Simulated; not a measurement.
Molecular dynamics of WN2H4SO (part 1 of 3)

- system: WN2H4SO
- method: RKS PBE-d4/def2-SVP

The geometry comes from this level: PBE0-D4/def2-TZVP. Figures and captions count atoms from 1; the log counts them from 0 in places.

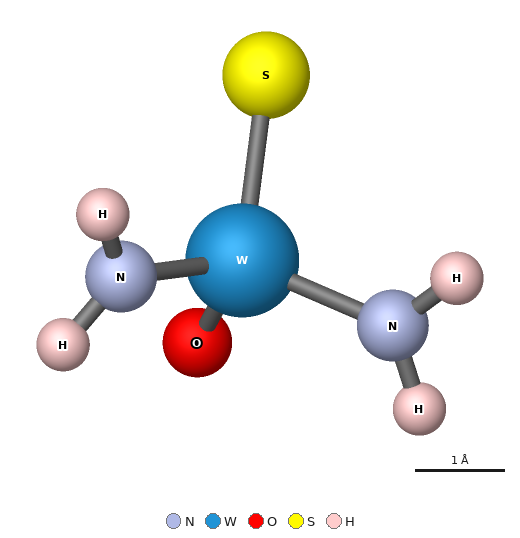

Figure 1. The input geometry (ball-and-stick view, seen at a tilt). Sticks mark near contacts. Bond lengths as drawn: H–N 1.01 Å, N–W 1.94 Å, O–W 1.70 Å and S–W 2.14 Å.

## Input file
```yaml
crystal:
  periodic: [false, false, false]
  atoms:
    - {symbol: N, position_ang: [-1.215076, 1.116278, -0.263464]}
    - {symbol: W, position_ang: [0.266914, -0.099667, -0.547849]}
    - {symbol: N, position_ang: [0.728933, -1.048585, 1.077506]}
    - {symbol: O, position_ang: [-0.253505, -1.264055, -1.672834]}
    - {symbol: S, position_ang: [1.970775, 1.039065, -1.179899]}
    - {symbol: H, position_ang: [-2.174711, 0.873803, -0.456546]}
    - {symbol: H, position_ang: [-1.116071, 2.085195, -0.003476]}
    - {symbol: H, position_ang: [0.375797, -1.966137, 1.301937]}
    - {symbol: H, position_ang: [1.416945, -0.735896, 1.744634]}
basis:
  gaussian: {orbitals: def2-SVP}
hamiltonian: {xc: {name: PBE}, dispersion: d4}
md: {timestep: 1 fs, n_steps: 50, ensemble: nve, temperature: 500, initial_velocities: maxwell_boltzmann, seed: 863}
```

Run as:
```bash
dft run in.yaml --threads 4 --pin off --events-out ev --progress --plain --max-ram 10444MiB
```

## Log
```
Functional definition: PBE
  name "PBE"
  cite "Perdew, Burke & Ernzerhof, Phys. Rev. Lett. 77, 3865 (1996) doi:10.1103/PhysRevLett.77.3865"
  parent pbe
  parameter kappa = 0.804
  parameter beta = 0.06672455060314922
  exchange = pbe_x(kappa = kappa, mu = beta*pi^2/3)
  correlation = pbe_c(beta = beta)
1231 factors; their error is unknown
mean field evaluation 1: about -17720.9398 eV, gradient 1.0e2 eV
mean field evaluation 2: about -17499.6250 eV, gradient 2.9e2 eV
mean field evaluation 4: about -17739.0952 eV, gradient 3.9e1 eV
mean field evaluation 8: about -17741.9220 eV, gradient 2.2e0 eV
mean field evaluation 16: about -17741.8641 eV, gradient 2.0e-3 eV
mean field -17741.86412189 eV, -652.0014806121 hartree, gradient 4.3e-5 eV, S^2 0.000000; 0 other end points of the search recorded, 0 dependent functions left out
the calculation of the forces begins
reference -17741.86418991 eV, -652.0014831119 hartree; 28, 28 occupied and 84, 84 virtual orbitals, 1231 factors
md step     0: t =     0.00 fs  T =   500.0 K  F+E_penalty+E_count = -17742.11586389 eV  E_kin = 0.452410 eV  conserved = -17741.66345389 eV  (32 SCF iters)
these checks for a lower state are left out or cut short: starts, cluster_reference, orbital_swaps, neighbouring_geometries, increment
1231 factors; their error is unknown
mean field -17741.86685003 eV, -652.0015808693 hartree, gradient 9.2e-6 eV, S^2 0.000000; 0 other end points of the search recorded, 0 dependent functions left out
the calculation of the forces begins
reference -17741.86691778 eV, -652.0015833592 hartree; 28, 28 occupied and 84, 84 virtual orbitals, 1231 factors
md step     1: t =     1.00 fs  T =   502.8 K  F+E_penalty+E_count = -17742.11768388 eV  E_kin = 0.454975 eV  conserved = -17741.66270866 eV  (33 SCF iters, 19 dispersion substeps)
[... from here on the SCF iterations and repeated set-up lines of each step are left out, up to the last step ...]
md step     2: t =     2.00 fs  T =   448.4 K  F+E_penalty+E_count = -17742.06479417 eV  E_kin = 0.405705 eV  conserved = -17741.65908889 eV  (35 SCF iters, 19 dispersion substeps)
md step     3: t =     3.00 fs  T =   391.9 K  F+E_penalty+E_count = -17742.01120400 eV  E_kin = 0.354632 eV  conserved = -17741.65657223 eV  (34 SCF iters, 19 dispersion substeps)
md step     4: t =     4.00 fs  T =   375.4 K  F+E_penalty+E_count = -17741.99675334 eV  E_kin = 0.339639 eV  conserved = -17741.65711418 eV  (34 SCF iters, 19 dispersion substeps)
md step     5: t =     5.00 fs  T =   389.3 K  F+E_penalty+E_count = -17742.01294204 eV  E_kin = 0.352247 eV  conserved = -17741.66069503 eV  (35 SCF iters, 19 dispersion substeps)
md step     6: t =     6.00 fs  T =   382.4 K  F+E_penalty+E_count = -17742.00846727 eV  E_kin = 0.345976 eV  conserved = -17741.66249083 eV  (33 SCF iters, 19 dispersion substeps)
md step     7: t =     7.00 fs  T =   336.2 K  F+E_penalty+E_count = -17741.96237432 eV  E_kin = 0.304156 eV  conserved = -17741.65821799 eV  (33 SCF iters, 19 dispersion substeps)
md step     8: t =     8.00 fs  T =   306.6 K  F+E_penalty+E_count = -17741.93350844 eV  E_kin = 0.277432 eV  conserved = -17741.65607650 eV  (33 SCF iters, 19 dispersion substeps)
md step     9: t =     9.00 fs  T =   320.4 K  F+E_penalty+E_count = -17741.95036295 eV  E_kin = 0.289906 eV  conserved = -17741.66045719 eV  (33 SCF iters, 19 dispersion substeps)
md step    10: t =    10.00 fs  T =   324.4 K  F+E_penalty+E_count = -17741.95571998 eV  E_kin = 0.293485 eV  conserved = -17741.66223495 eV  (33 SCF iters, 19 dispersion substeps)
md step    11: t =    11.00 fs  T =   286.4 K  F+E_penalty+E_count = -17741.91952309 eV  E_kin = 0.259106 eV  conserved = -17741.66041672 eV  (33 SCF iters, 19 dispersion substeps)
md step    12: t =    12.00 fs  T =   230.4 K  F+E_penalty+E_count = -17741.86627096 eV  E_kin = 0.208472 eV  conserved = -17741.65779936 eV  (34 SCF iters, 19 dispersion substeps)
md step    13: t =    13.00 fs  T =   197.6 K  F+E_penalty+E_count = -17741.83532585 eV  E_kin = 0.178797 eV  conserved = -17741.65652911 eV  (34 SCF iters, 19 dispersion substeps)
md step    14: t =    14.00 fs  T =   205.1 K  F+E_penalty+E_count = -17741.84414965 eV  E_kin = 0.185585 eV  conserved = -17741.65856468 eV  (33 SCF iters, 19 dispersion substeps)
md step    15: t =    15.00 fs  T =   221.4 K  F+E_penalty+E_count = -17741.86226479 eV  E_kin = 0.200351 eV  conserved = -17741.66191357 eV  (33 SCF iters, 19 dispersion substeps)
md step    16: t =    16.00 fs  T =   204.4 K  F+E_penalty+E_count = -17741.84559970 eV  E_kin = 0.184949 eV  conserved = -17741.66065058 eV  (33 SCF iters, 19 dispersion substeps)
md step    17: t =    17.00 fs  T =   177.2 K  F+E_penalty+E_count = -17741.81653200 eV  E_kin = 0.160346 eV  conserved = -17741.65618554 eV  (34 SCF iters, 19 dispersion substeps)
md step    18: t =    18.00 fs  T =   197.2 K  F+E_penalty+E_count = -17741.83594650 eV  E_kin = 0.178442 eV  conserved = -17741.65750414 eV  (34 SCF iters, 19 dispersion substeps)
md step    19: t =    19.00 fs  T =   252.3 K  F+E_penalty+E_count = -17741.88908235 eV  E_kin = 0.228255 eV  conserved = -17741.66082716 eV  (33 SCF iters, 19 dispersion substeps)
md step    20: t =    20.00 fs  T =   292.0 K  F+E_penalty+E_count = -17741.92591146 eV  E_kin = 0.264215 eV  conserved = -17741.66169608 eV  (33 SCF iters, 19 dispersion substeps)
md step    21: t =    21.00 fs  T =   297.5 K  F+E_penalty+E_count = -17741.92959451 eV  E_kin = 0.269226 eV  conserved = -17741.66036867 eV  (33 SCF iters, 19 dispersion substeps)
md step    22: t =    22.00 fs  T =   289.6 K  F+E_penalty+E_count = -17741.91982544 eV  E_kin = 0.262059 eV  conserved = -17741.65776678 eV  (33 SCF iters, 19 dispersion substeps)
md step    23: t =    23.00 fs  T =   305.3 K  F+E_penalty+E_count = -17741.93362391 eV  E_kin = 0.276279 eV  conserved = -17741.65734529 eV  (33 SCF iters, 19 dispersion substeps)
md step    24: t =    24.00 fs  T =   348.4 K  F+E_penalty+E_count = -17741.97560882 eV  E_kin = 0.315263 eV  conserved = -17741.66034621 eV  (33 SCF iters, 19 dispersion substeps)
md step    25: t =    25.00 fs  T =   374.7 K  F+E_penalty+E_count = -17742.00187070 eV  E_kin = 0.339026 eV  conserved = -17741.66284491 eV  (33 SCF iters, 19 dispersion substeps)
md step    26: t =    26.00 fs  T =   351.1 K  F+E_penalty+E_count = -17741.97818856 eV  E_kin = 0.317678 eV  conserved = -17741.66051104 eV  (33 SCF iters, 19 dispersion substeps)
md step    27: t =    27.00 fs  T =   309.9 K  F+E_penalty+E_count = -17741.93754253 eV  E_kin = 0.280431 eV  conserved = -17741.65711138 eV  (33 SCF iters, 19 dispersion substeps)
md step    28: t =    28.00 fs  T =   299.2 K  F+E_penalty+E_count = -17741.92845014 eV  E_kin = 0.270692 eV  conserved = -17741.65775831 eV  (33 SCF iters, 19 dispersion substeps)
md step    29: t =    29.00 fs  T =   312.3 K  F+E_penalty+E_count = -17741.94321039 eV  E_kin = 0.282567 eV  conserved = -17741.66064377 eV  (33 SCF iters, 19 dispersion substeps)
md step    30: t =    30.00 fs  T =   306.5 K  F+E_penalty+E_count = -17741.93909564 eV  E_kin = 0.277361 eV  conserved = -17741.66173479 eV  (33 SCF iters, 19 dispersion substeps)
md step    31: t =    31.00 fs  T =   266.5 K  F+E_penalty+E_count = -17741.90033337 eV  E_kin = 0.241157 eV  conserved = -17741.65917622 eV  (33 SCF iters, 19 dispersion substeps)
md step    32: t =    32.00 fs  T =   228.1 K  F+E_penalty+E_count = -17741.86314863 eV  E_kin = 0.206378 eV  conserved = -17741.65677103 eV  (33 SCF iters, 19 dispersion substeps)
md step    33: t =    33.00 fs  T =   225.6 K  F+E_penalty+E_count = -17741.86221081 eV  E_kin = 0.204089 eV  conserved = -17741.65812221 eV  (33 SCF iters, 19 dispersion substeps)
md step    34: t =    34.00 fs  T =   239.8 K  F+E_penalty+E_count = -17741.87848181 eV  E_kin = 0.216979 eV  conserved = -17741.66150320 eV  (33 SCF iters, 19 dispersion substeps)
md step    35: t =    35.00 fs  T =   225.3 K  F+E_penalty+E_count = -17741.86559553 eV  E_kin = 0.203881 eV  conserved = -17741.66171447 eV  (33 SCF iters, 19 dispersion substeps)
md step    36: t =    36.00 fs  T =   180.3 K  F+E_penalty+E_count = -17741.82205721 eV  E_kin = 0.163181 eV  conserved = -17741.65887582 eV  (33 SCF iters, 19 dispersion substeps)
md step    37: t =    37.00 fs  T =   143.7 K  F+E_penalty+E_count = -17741.78804686 eV  E_kin = 0.130062 eV  conserved = -17741.65798504 eV  (34 SCF iters, 19 dispersion substeps)
md step    38: t =    38.00 fs  T =   133.8 K  F+E_penalty+E_count = -17741.77982936 eV  E_kin = 0.121110 eV  conserved = -17741.65871969 eV  (33 SCF iters, 19 dispersion substeps)
md step    39: t =    39.00 fs  T =   136.5 K  F+E_penalty+E_count = -17741.78407717 eV  E_kin = 0.123526 eV  conserved = -17741.66055123 eV  (34 SCF iters, 19 dispersion substeps)
md step    40: t =    40.00 fs  T =   125.1 K  F+E_penalty+E_count = -17741.77351374 eV  E_kin = 0.113213 eV  conserved = -17741.66030041 eV  (34 SCF iters, 19 dispersion substeps)
md step    41: t =    41.00 fs  T =   102.8 K  F+E_penalty+E_count = -17741.75054695 eV  E_kin = 0.092976 eV  conserved = -17741.65757047 eV  (34 SCF iters, 19 dispersion substeps)
md step    42: t =    42.00 fs  T =   104.9 K  F+E_penalty+E_count = -17741.75168345 eV  E_kin = 0.094905 eV  conserved = -17741.65677802 eV  (34 SCF iters, 19 dispersion substeps)
md step    43: t =    43.00 fs  T =   142.2 K  F+E_penalty+E_count = -17741.78779700 eV  E_kin = 0.128695 eV  conserved = -17741.65910222 eV  (33 SCF iters, 19 dispersion substeps)
md step    44: t =    44.00 fs  T =   183.0 K  F+E_penalty+E_count = -17741.82657784 eV  E_kin = 0.165611 eV  conserved = -17741.66096719 eV  (33 SCF iters, 19 dispersion substeps)
md step    45: t =    45.00 fs  T =   201.0 K  F+E_penalty+E_count = -17741.84201215 eV  E_kin = 0.181828 eV  conserved = -17741.66018412 eV  (34 SCF iters, 19 dispersion substeps)
md step    46: t =    46.00 fs  T =   205.1 K  F+E_penalty+E_count = -17741.84460007 eV  E_kin = 0.185606 eV  conserved = -17741.65899448 eV  (34 SCF iters, 19 dispersion substeps)
md step    47: t =    47.00 fs  T =   216.4 K  F+E_penalty+E_count = -17741.85399309 eV  E_kin = 0.195825 eV  conserved = -17741.65816855 eV  (33 SCF iters, 19 dispersion substeps)
md step    48: t =    48.00 fs  T =   243.0 K  F+E_penalty+E_count = -17741.87954346 eV  E_kin = 0.219858 eV  conserved = -17741.65968579 eV  (34 SCF iters, 19 dispersion substeps)
md step    49: t =    49.00 fs  T =   261.6 K  F+E_penalty+E_count = -17741.89814743 eV  E_kin = 0.236683 eV  conserved = -17741.66146444 eV  (34 SCF iters, 19 dispersion substeps)
these checks for a lower state are left out or cut short: starts, cluster_reference, orbital_swaps, neighbouring_geometries, increment
1231 factors; their error is unknown
mean field evaluation 416: about -17741.7118 eV, gradient 3.1e-2 eV
mean field -17741.64231470 eV, -651.9933293483 hartree, gradient 1.0e-5 eV, S^2 0.000000; 0 other end points of the search recorded, 0 dependent functions left out
the calculation of the forces begins
reference -17741.64238215 eV, -651.9933318271 hartree; 28, 28 occupied and 84, 84 virtual orbitals, 1231 factors
1231 factors; their error is unknown
mean field -17741.64231470 eV, -651.9933293483 hartree, gradient 1.4e-5 eV, S^2 0.000000; 1 other end points of the search recorded, 0 dependent functions left out
the calculation of the forces begins
reference -17741.64238215 eV, -651.9933318271 hartree; 28, 28 occupied and 84, 84 virtual orbitals, 1231 factors
md step    50: t =    50.00 fs  T =   251.5 K  F+E_penalty+E_count = -17741.88688175 eV  E_kin = 0.227597 eV  conserved = -17741.65928475 eV  (34 SCF iters, 19 dispersion substeps)
```

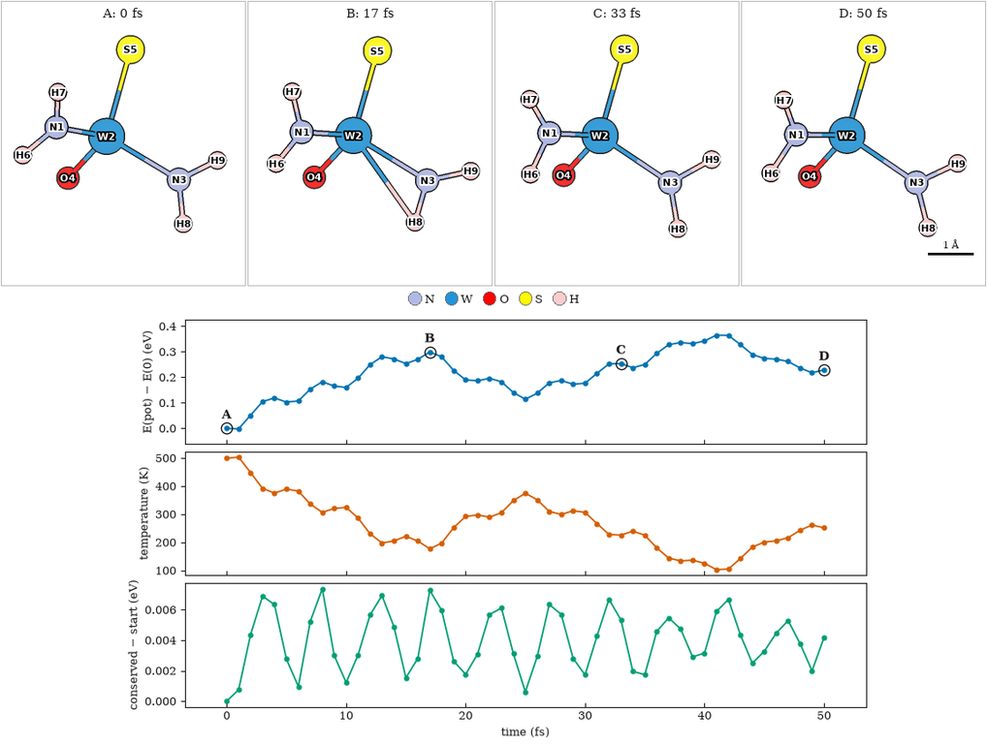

Figure 2. Frames of the molecular dynamics (ball-and-stick, seen at a tilt) above the curves, on which the letters mark them. The trajectory kept here has 51 frames over 50 fs. The temperature starts at 500 K, ranges from 103 to 503 K and averages 222 K over the second half. The potential energy ends 0.229 eV above its first value. The conserved quantity stays within 0.0074 eV. After an unweighted best fit of the last frame on the first, the root-mean-square displacement is 0.17 Å.

```
Total energy: -17741.88694920 eV, -652.0023195001 hartree
Atom 0 at    -1.328420     0.991335    -0.210630 Å, force    -1.271746     0.572658    -0.077049 eV/Å
Atom 1 at     0.261085    -0.069807    -0.531792 Å, force     0.699753    -1.354302    -2.038197 eV/Å
Atom 2 at     0.639259    -1.101183     1.055708 Å, force     0.828615    -1.499810     1.690582 eV/Å
Atom 3 at    -0.167928    -1.280624    -1.720245 Å, force     0.054072     0.934838     0.999673 eV/Å
Atom 4 at     2.062731     0.975281    -1.264168 Å, force    -0.849432    -0.092801     0.604878 eV/Å
Atom 5 at    -2.254821     0.488887    -0.249600 Å, force     0.877923     0.654850     0.044302 eV/Å
Atom 6 at    -1.463906     2.022578    -0.146048 Å, force     0.106616    -0.725835    -0.014163 eV/Å
Atom 7 at     0.412221    -2.097237     1.348713 Å, force    -0.102313     1.267144    -0.848761 eV/Å
Atom 8 at     1.409654    -0.844380     1.706538 Å, force    -0.343488     0.243258    -0.361265 eV/Å
Dipole moment:    -0.543883     0.012421     0.852539 e Å
```

## Trajectory as extended XYZ (Å, eV, eV/Å), 48 of the 51 frames kept, from step=0 to step=50
```
9
Properties=species:S:1:pos:R:3:forces:R:3 step=0 time_fs=0.0 energy=-17742.11586 temperature=500.0
N    -1.2151    1.1163   -0.2635    0.2890  -0.2071  -0.0299
W     0.2669   -0.0997   -0.5478   -0.0292   0.4169   0.7152
N     0.7289   -1.0486    1.0775   -0.0785   0.2021  -0.2834
O    -0.2535   -1.2641   -1.6728   -0.4029  -0.9530  -0.9542
S     1.9708    1.0391   -1.1799    0.6655   0.4379  -0.2578
H    -2.1747    0.8738   -0.4565   -0.6931  -0.1419  -0.1075
H    -1.1161    2.0852   -0.0035    0.0209   0.6948   0.2020
H     0.3758   -1.9661    1.3019   -0.2441  -0.6417   0.2017
H     1.4169   -0.7359    1.7446    0.4724   0.1920   0.5139
9
Properties=species:S:1:pos:R:3:forces:R:3 step=1 time_fs=1.0 energy=-17742.11768 temperature=502.8
N    -1.2214    1.1110   -0.2602   -0.6360  -0.2923  -0.1862
W     0.2676   -0.0983   -0.5478   -0.2147   0.2622   0.6649
N     0.7302   -1.0442    1.0771   -0.5805  -1.2523   0.1767
O    -0.2515   -1.2644   -1.6763   -0.3451  -0.8641  -0.8413
S     1.9698    1.0341   -1.1807    0.7393   0.5175  -0.2946
H    -2.2092    0.8678   -0.4398    0.3555   0.1062   0.0838
H    -1.1123    2.0893   -0.0263   -0.0264   0.5468   0.1586
H     0.3530   -1.9892    1.3074    0.1904   0.6558  -0.2195
H     1.4131   -0.7838    1.7714    0.5175   0.3201   0.4577
9
Properties=species:S:1:pos:R:3:forces:R:3 step=2 time_fs=2.0 energy=-17742.06479 temperature=448.4
N    -1.2281    1.1055   -0.2571   -1.2493  -0.0322  -0.2115
W     0.2683   -0.0969   -0.5476   -0.4098   0.0774   0.5974
N     0.7311   -1.0406    1.0769   -0.5954  -2.0820   0.8318
O    -0.2497   -1.2652   -1.6803   -0.2743  -0.7429  -0.7008
S     1.9691    1.0294   -1.1817    0.8092   0.5932  -0.3300
H    -2.2403    0.8629   -0.4223    1.1303   0.2810   0.1925
H    -1.1087    2.0987   -0.0475   -0.1086   0.1198   0.0645
H     0.3320   -2.0061    1.3108    0.4659   1.4558  -0.5016
H     1.4142   -0.8287    1.8025    0.2320   0.3298   0.0576
9
Properties=species:S:1:pos:R:3:forces:R:3 step=3 time_fs=3.0 energy=-17742.01120 temperature=391.9
N    -1.2358    1.1001   -0.2541   -1.3921   0.3927  -0.1579
W     0.2689   -0.0956   -0.5475   -0.6077  -0.1245   0.5215
N     0.7316   -1.0385    1.0772   -0.2945  -2.3383   1.4618
O    -0.2481   -1.2665   -1.6846   -0.1933  -0.5940  -0.5345
S     1.9685    1.0248   -1.1827    0.8709   0.6615  -0.3618
H    -2.2606    0.8606   -0.4030    1.4455   0.3371   0.2066
H    -1.1062    2.1091   -0.0682   -0.1937  -0.3667  -0.0171
H     0.3155   -2.0090    1.3093    0.5362   1.6945  -0.6282
H     1.4176   -0.8704    1.8342   -0.1712   0.3377  -0.4906
```

Run time: the run behind this (9 atoms in its input) took 63 s on 4 threads of Arm Neoverse V2. The host was shared, and the program was a development build.
